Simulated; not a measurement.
## Band-structure calculation, with input and output: ThIr$_{2}$

System: ThIr$_{2}$ (Fd-3m, 6 atoms in the cell).
Method: DFT, PBE, all-electron PAW with datasets made for the crystal, scalar-relativistic, no spin polarisation.

The structure derives from an entry of the Crystallography Open Database. It belongs to a series of runs on one base structure; here: datasets made for the crystal in place of LAPW. Figures and captions count atoms from 1; the log counts them from 0 in places.

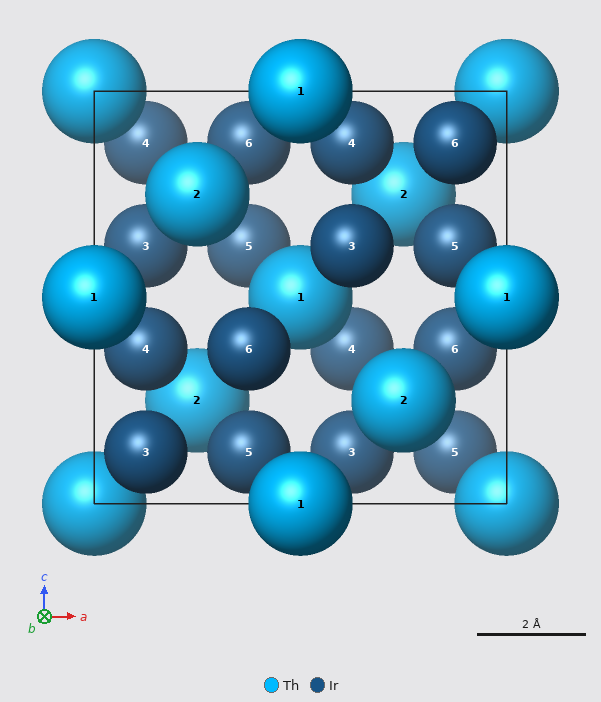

Figure 1. The input geometry (spheres-only view of the cell 4 times as large as that of the calculation, set on its symmetry axes, along the b axis; atoms are numbered from 1 in the order of the input).

The input
```yaml
crystal:
  lattice:
    - [0.0, 3.821, 3.821]
    - [3.821, 0.0, 3.821]
    - [3.821, 3.821, 0.0]
  atoms:
    - { symbol: Th, position: [0.5, 0.5, 0.5] }
    - { symbol: Th, position: [0.75, 0.75, 0.75] }
    - { symbol: Ir, position: [0.125, 0.125, 0.125] }
    - { symbol: Ir, position: [0.625, 0.125, 0.125] }
    - { symbol: Ir, position: [0.125, 0.125, 0.625] }
    - { symbol: Ir, position: [0.125, 0.625, 0.125] }
kpoints:
  mp_grid: { grid: [7, 7, 7] }
  band_path:
    path:
      - [0.0, 0.0, 0.0]
      - [0.5, 0.0, 0.5]
      - [0.625, 0.25, 0.625]
      - [0.375, 0.375, 0.75]
      - [0.0, 0.0, 0.0]
      - [0.5, 0.5, 0.5]
      - [0.5, 0.25, 0.75]
      - [0.5, 0.0, 0.5]
    npoints: 8
scf:
  occupations: { method: fermi_dirac, width: 0.03 }
hamiltonian:
  xc: pbe
  pseudopotentials: { kind: all_electron, datasets: crystal }
output:
  forces: true
  stress: true
  eigenvalues: true
  efg: { contact_densities: true }
```

Machine: 2 threads of an x86-64 CPU, shared host.

Log
```
hamiltonian.pseudopotentials.datasets: crystal makes datasets for this crystal and solves the spheres of its atoms anew in each pass: cutoff 300.0 eV, the density's 1200.0 eV; recipe 6b61543d4ef1.33, for an error of 0.50 meV an atom under PBE, 3.0 meV for the cell; an energy difference from a run of another recipe may be off by several times the error for the cell, under r2SCAN by more, where some 0.1 meV an atom stays at smaller errors; Ir in spheres of 1.349 Å, 17 of its electrons in bands; Th in spheres of 1.376 Å, 12 of its electrons in bands
band count auto-derived: 75 (N_el = 92.0; filled up to band 46; 56 by the electrons, moments and atoms)
Ir, Th: output.efg is read without spin–orbit coupling, which moves field gradients at and beside such atoms by some per cent and up to a factor of two; PAW files take it under magnetization.noncollinear and magnetization.spin_orbit
Engine: dft, x86_64-unknown-linux-gnu
Pseudopotentials: kind: all_electron
Pseudopotential: Th, paw, valence charge 12, recommended cutoff 300 eV (normal), crystal/all_electron/pbe/scalar/gaussian/Th, Koelling and Harmon's equation, gaussian nucleus
Pseudopotential: Ir, paw, valence charge 17, recommended cutoff 300 eV (normal), crystal/all_electron/pbe/scalar/gaussian/Ir, Koelling and Harmon's equation, gaussian nucleus
Functional definition: PBE
  parameter kappa = 0.804
  parameter beta = 0.06672455060314922
  exchange = pbe_x(kappa = kappa, mu = beta*pi^2/3)
  correlation = pbe_c(beta = beta)
Crystal: 6 atoms, lattice volume = 111.574 Å³
Basis set: ecut = 300 eV, 1363 PW (Γ), exchange–correlation on 64×64×64 points (8 copies of the dense FFT grid, shifted against one another)
Bands: 75, of which v1, the nominal top of the filled ones, is band 46 counted from 1 (45 counted from 0)
Symmetry: 48 space group operations
Space group: Fd-3m (ITA 227), of the structure as read, at distance tolerance 4.8e-5 Å
k-points: 20 of 343
Non-local potential: Th, projectors of the file, l = 0: 2, l = 1: 2, l = 2: 1, l = 3: 2
Non-local potential: Ir, projectors of the file, l = 0: 2, l = 1: 2, l = 2: 2
PAW form: soft (Blöchl's): semilocal exchange-correlation on the pseudo side does not see the compensation charge
PAW one-centre angular grid: Th, 590 points (default); XC on its mesh's 1799 points in the sphere
PAW one-centre angular grid: Ir, 590 points (default); XC on its mesh's 1811 points in the sphere
Initial density: superposition of atomic densities (neutral atoms: chi_scale 0, normalization atom)
Initial wavefunctions: pseudopotential atomic-orbital guess
Functional: x = pbe(κ = 0.804, μ = 0.2195149727645171), c = pbe(β = 0.06672455060314922)
iter 1 solved again at ethr=2.17e-2 eV; its pass at ethr=1.00e-1 eV (dr2=1.99e1 eV) is discarded
SCF iter   1: F=—  HF=-3378719.132907 eV  |F-HF|=—  |Δ(HF+E_count)|=         —  Δρ=1.25e-1  dr2=2.00e1  ethr=2.17e-2  ⟨swp⟩=2.0  Hψ=7470  notcnv=0
preconditioner: auto → Kerker (q_TF=auto, 2.642 Å⁻¹)  [metal: Δε(μ)=0.013 eV  Ē_g=10.641 eV  σ=0.030 eV  W_gap=0.11  n_scr=26 (ndim 8)  ℏωp=26.3 eV  f_vac=0.000  D(μ)=6.69/eV (n_scr^D=64)]
SCF iter   2: F=—  HF=-3378716.000977 eV  |F-HF|=—  |Δ(HF+E_count)|=    3.13e0  Δρ=5.91e-2  dr2=4.38e0  ethr=2.17e-2  ⟨swp⟩=2.0  Hψ=3000  notcnv=0
SCF iter   3: F=—  HF=-3378714.361501 eV  |F-HF|=—  |Δ(HF+E_count)|=    1.64e0  Δρ=1.74e-2  dr2=7.55e-1  ethr=4.76e-3  ⟨swp⟩=3.0  Hψ=3635  notcnv=0
iter 4 solved again at ethr=7.55e-5 eV; its pass at ethr=8.20e-4 eV (dr2=6.95e-2 eV) is discarded
SCF iter   4: F=—  HF=-3378714.306754 eV  |F-HF|=—  |Δ(HF+E_count)|=   5.47e-2  Δρ=5.94e-3  dr2=6.90e-2  ethr=7.55e-5  ⟨swp⟩=2.2  Hψ=6720  notcnv=0  defer=1
SCF iter   5: F=—  HF=-3378714.314400 eV  |F-HF|=—  |Δ(HF+E_count)|=   7.65e-3  Δρ=3.54e-3  dr2=2.29e-2  ethr=7.50e-5  ⟨swp⟩=3.1  Hψ=3499  notcnv=0  defer=1
SCF iter   6: F=—  HF=-3378714.315348 eV  |F-HF|=—  |Δ(HF+E_count)|=   9.48e-4  Δρ=2.97e-3  dr2=1.84e-2  ethr=2.49e-5  ⟨swp⟩=3.0  Hψ=3197  notcnv=0  defer=1
SCF iter   7: F=—  HF=-3378714.313439 eV  |F-HF|=—  |Δ(HF+E_count)|=   1.91e-3  Δρ=5.34e-4  dr2=3.43e-4  ethr=2.00e-5  ⟨swp⟩=2.0  Hψ=2717  notcnv=0  defer=1
SCF iter   8: F=—  HF=-3378714.313416 eV  |F-HF|=—  |Δ(HF+E_count)|=   2.25e-5  Δρ=6.50e-4  dr2=8.45e-4  ethr=3.72e-7  ⟨swp⟩=3.0  Hψ=3336  notcnv=0  defer=1
SCF iter   9: F=—  HF=-3378714.313321 eV  |F-HF|=—  |Δ(HF+E_count)|=   9.52e-5  Δρ=7.28e-5  dr2=9.24e-6  ethr=3.72e-7  ⟨swp⟩=3.0  Hψ=2506  notcnv=0  defer=1
SCF iter  10: F=—  HF=-3378714.313166 eV  |F-HF|=—  |Δ(HF+E_count)|=   1.55e-4  Δρ=2.34e-5  dr2=7.63e-7  ethr=1.00e-8  ⟨swp⟩=3.0  Hψ=2642  notcnv=0  defer=1
SCF iter  11: F=-3378714.313166 eV  HF=-3378714.313166 eV  |F-HF|=1.30e-8  |Δ(HF+E_count)|=   2.48e-7  Δρ=4.99e-6  dr2=2.46e-8  ethr=8.29e-10  ⟨swp⟩=3.0  Hψ=2692  notcnv=0  defer=1
SCF 1 converged in 11 iterations: F = -3378714.313173 eV  dr2 = 2.46e-8
  Residual-converged pass: ⟨swp⟩=4.0  Hψ=3431  notcnv=0  max |occ|·‖R‖ = 6.6e-6 eV (tolerance 6.7e-6 eV)  dr2=2.36e-8  dr2_onsite=1.37e-8  max |Δocc| = 7.8e-10
  greatest PAW one-centre occupation: 0.999 electrons in one spin orbital (limit 2), on the Ir atom at site 5 (counted from 0), in its partial waves of l = 0
```

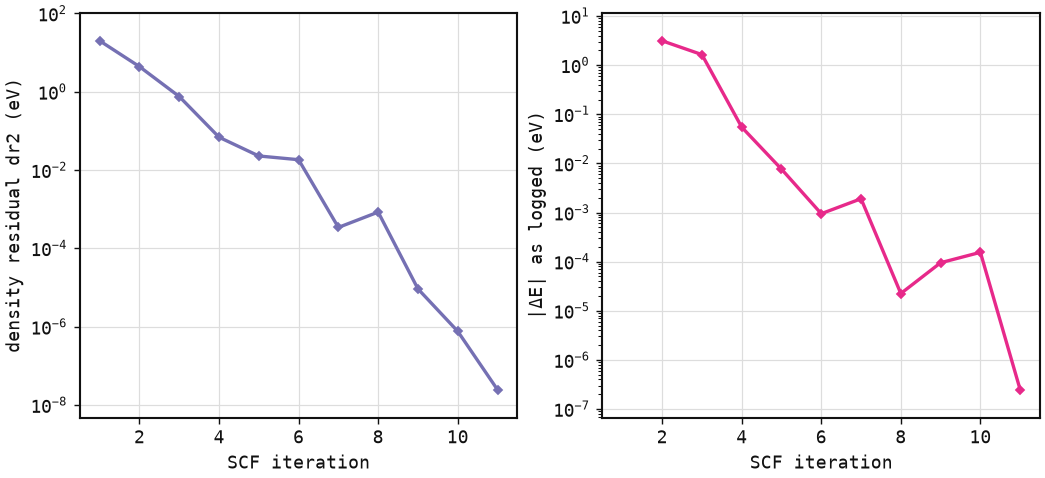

Figure 2. Convergence of the self-consistent field: density residual dr2 and size of the energy change against the SCF iteration. The residual comes down, with one marked jump up, by a factor of about 2.5, at step 8.

```
NSCF: frozen V_eff on 57 k-points
SCF converged after 11 iterations
Free energy (F): -3378714.313173 eV
Harris-Foulkes:  -3378714.313173 eV  (|F-HF|=1.30e-8)
Internal energy: -3378714.292464 eV  (E = F + TS)
E sigma→0 (E₀):  -3378714.302819 eV
Entropy (-TS):   -0.020708 eV (-3.451 meV/atom)
Past the cutoff: the bands carry plane waves up to 1.75 times it, of which those up to 1.5 times it add -0.000374 eV an atom, each by itself; the spheres take 0.000143 eV an atom off the energy for waves past 1.75 times it
By the cutoff:   a pressure is off by up to 0.005 GPa (1.2 times the spheres' own share and the shells' term, over an atom's volume, and 0.004 GPa: a bound that held against runs at twice the plane waves)
Past the cutoffs: a stress includes 0.0008 GPa for waves and charges beyond them, in addition to the slope of what the spheres take
In the spheres:  the bands' charges fall short by 1.0e-7 e at most (sound up to 1e-3)
Fermi energy:    28.197730 eV
--- Per-component energies (eV) ---
  E_band       = 182.920129
  E_kinetic    = 1649.042125
  E_local      = -5118.775532  (includes V_loc(G=0)·N_el)
  E_nonlocal   = 423.669273
  E_hartree    = 2796.783386
  E_xc         = -769.045027
  E_vxc        = -959.640694  (∫ρ·V_xc dr)
  E_paw        = -3389386.038589  (= ΣΔE_a)
  E_vpaw       = -24017.658768  (= ΣTr[D̂ρ^β])
  E_ewald      = -10922.631992
  E_smearing   = -0.020708  (= −TS)
  E_closure    = 22612.703893  (closes the sum)
  Σ components = -3378714.313173   (vs F -3378714.313173, Δ=0.00e0)
  The terms above E_closure are by the made datasets' own strengths, without shells solved beside the bands.
--- Forces (eV/Å), atoms counted from 1 ---
  atom   1  Th     0.00000000    -0.00000000     0.00000000
  atom   2  Th     0.00000000     0.00000000    -0.00000000
  atom   3  Ir     0.00000000    -0.00000000     0.00000000
  atom   4  Ir    -0.00000000    -0.00000000     0.00000000
  atom   5  Ir     0.00000000     0.00000000    -0.00000000
  atom   6  Ir    -0.00000000     0.00000000     0.00000000
  max |Σ_I F_I| component: 6.94e-18 eV/Å
--- Stress (GPa, compression-positive) ---
        5.703191       0.000000       0.000000
        0.000000       5.703191      -0.000000
        0.000000      -0.000000       5.703191
  P = ⅓ Tr σ = 5.7032 GPa (57.032 kbar)
--- PAW observables at the nuclei: V_zz in 10²¹ V/m², potentials from the cell's mean, atoms counted from 1 ---
  atom   1  Th V_zz =    -0.000000   η = 0.0000   by run symmetry: forbidden
            electrostatic potential = -20430.240386 V   contact ρ = 31047317.025847 e/Å³
  atom   2  Th V_zz =    -0.000000   η = 0.0000   by run symmetry: forbidden
            electrostatic potential = -20430.240386 V   contact ρ = 31047317.025847 e/Å³
  atom   3  Ir V_zz =   -20.186945   η = 0.0000   by run symmetry: allowed
            electrostatic potential = -15795.267692 V   contact ρ = 11160019.514273 e/Å³
  atom   4  Ir V_zz =   -20.186945   η = 0.0000   by run symmetry: allowed
            electrostatic potential = -15795.267692 V   contact ρ = 11160019.514273 e/Å³
  atom   5  Ir V_zz =   -20.186945   η = 0.0000   by run symmetry: allowed
            electrostatic potential = -15795.267692 V   contact ρ = 11160019.514273 e/Å³
  atom   6  Ir V_zz =   -20.186945   η = 0.0000   by run symmetry: allowed
            electrostatic potential = -15795.267692 V   contact ρ = 11160019.514273 e/Å³
--- Band table (eV; the first three rows and the last of 20) ---
  k-point 0: bands = ["-63.7953", "-63.7479", "-63.7479", "-63.7479", "-21.2336", "-20.8296", "-20.8296", "-20.8296", "-20.6835", "-20.6835", "-20.4554", "-20.4554", "-20.4554", "-20.4421", "-20.4421", "-20.4421", "-11.0400", "-10.6615", "10.2605", "10.2605", "10.2605", "11.4775", "11.4775", "11.4775", "19.3894", "22.0454", "22.1836", "22.1836", "22.1836", "23.7512", "23.7512", "24.8550", "24.8550", "24.8550", "26.3927", "26.3927", "26.7802", "26.7802", "26.7802", "27.1370", "27.1370", "27.1370", "27.2724", "27.2724", "28.5774", "28.5774", "28.5774", "28.6342", "29.8010", "29.8963", "29.8963", "29.8963", "30.1644", "30.1644", "30.1644", "30.2726", "30.2726", "30.2726", "31.2301", "31.2301", "31.2301", "31.7920", "31.7920", "31.7920", "31.8898", "31.8898", "31.8898", "32.1462"]
  k-point 1: bands = ["-63.7935", "-63.7496", "-63.7479", "-63.7479", "-21.2122", "-20.8263", "-20.8202", "-20.8202", "-20.6784", "-20.6784", "-20.4824", "-20.4641", "-20.4641", "-20.4486", "-20.4486", "-20.4421", "-11.0252", "-10.6759", "10.2450", "10.2450", "10.2764", "11.4320", "11.5031", "11.5031", "19.6635", "22.1842", "22.2921", "22.2921", "22.4005", "23.8183", "23.8183", "24.5709", "24.6347", "24.6347", "26.3002", "26.3002", "26.5581", "26.8712", "26.8712", "27.0503", "27.1300", "27.1300", "27.4166", "27.4166", "27.7546", "28.1880", "28.2500", "28.2500", "29.7710", "29.7710", "29.9079", "30.0548", "30.1670", "30.2325", "30.2325", "30.4918", "30.5416", "30.5416", "31.2773", "31.3178", "31.3178", "31.5969", "31.7087", "31.7087", "31.8492", "31.9378", "31.9378", "32.8826"]
  k-point 2: bands = ["-63.7890", "-63.7541", "-63.7479", "-63.7479", "-21.1595", "-20.8137", "-20.7992", "-20.7992", "-20.6591", "-20.6591", "-20.5531", "-20.5036", "-20.5036", "-20.4508", "-20.4508", "-20.4421", "-10.9873", "-10.7131", "10.2130", "10.2130", "10.2493", "11.4226", "11.5573", "11.5573", "20.3327", "22.3877", "22.5468", "22.5468", "23.0954", "23.9406", "24.0330", "24.0330", "24.3757", "24.3757", "25.8457", "26.1198", "26.1198", "26.2700", "26.3296", "26.3296", "26.8793", "27.0756", "27.0756", "27.5530", "27.5530", "27.9811", "28.2630", "28.2630", "29.7277", "29.7277", "29.9176", "30.1608", "30.4200", "30.4200", "30.4282", "30.5172", "30.7857", "30.7857", "31.3658", "31.4845", "31.4845", "31.5664", "31.5664", "31.7298", "31.7486", "32.0787", "32.0787", "33.5943"]
  k-point 19: bands = ["-63.7749", "-63.7683", "-63.7479", "-63.7479", "-20.9965", "-20.9174", "-20.7233", "-20.7175", "-20.6604", "-20.6312", "-20.5932", "-20.5743", "-20.5120", "-20.5090", "-20.5076", "-20.4644", "-10.8747", "-10.8244", "9.9467", "10.0456", "10.7286", "10.9909", "11.7531", "11.8234", "21.8120", "22.4122", "23.3602", "23.5081", "23.5745", "23.6375", "24.0459", "24.0619", "24.3068", "24.6495", "24.8197", "24.8887", "25.2178", "25.3483", "25.6093", "25.7365", "26.3992", "26.5630", "26.7702", "26.8120", "27.6948", "28.0237", "28.8109", "29.0060", "29.6598", "29.7853", "29.8501", "29.9254", "30.3563", "30.5004", "30.6567", "30.6985", "31.0705", "31.2380", "31.2621", "31.3680", "31.4404", "31.5588", "31.8868", "31.9351", "32.1808", "32.3479", "33.0686", "33.6862"]
```

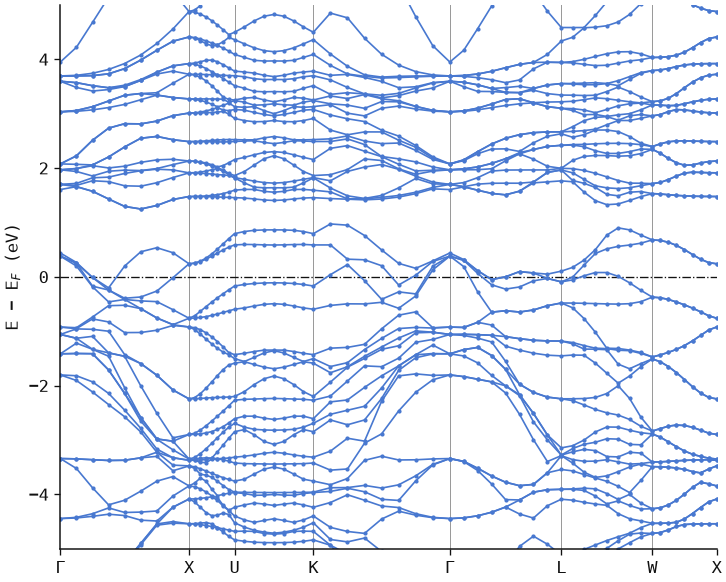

Figure 3. Band structure along Γ–X–U–K–Γ–L–W–X, with energies from the Fermi level. Bands cross the Fermi level: a metal at this level of theory.

Results in brief

```json
{"quantity": "outcome", "value": "converged"}
{"quantity": "space group (tolerance 0.01 Å)", "value": "Fd-3m (227)"}
{"quantity": "electrons in bands (core shells apart)", "value": "92"}
{"quantity": "free energy", "value": "−3378714.3132 eV"}
{"quantity": "Fermi energy", "value": "28.198 eV"}
{"quantity": "pressure", "value": "5.70 GPa"}
{"quantity": "field gradient V_zz (10²¹ V/m²)", "value": "Th 0.0000, Th 0.0000, Ir −20.19, Ir −20.19, Ir −20.19, Ir −20.19"}
{"quantity": "electronic character", "value": "metal"}
{"quantity": "largest force (length of the vector)", "value": "under 0.001 eV/Å"}
{"quantity": "wall time", "value": "49 s (CPU time 96 s)"}
{"quantity": "peak memory", "value": "1.4 GiB"}
```

Remarks

The program warns: the field gradients leave out spin–orbit coupling. Spin–orbit coupling is left out, which matters for Ir and Th. The cell is under a pressure of 5.7 GPa at this level, so it is not at its equilibrium volume.
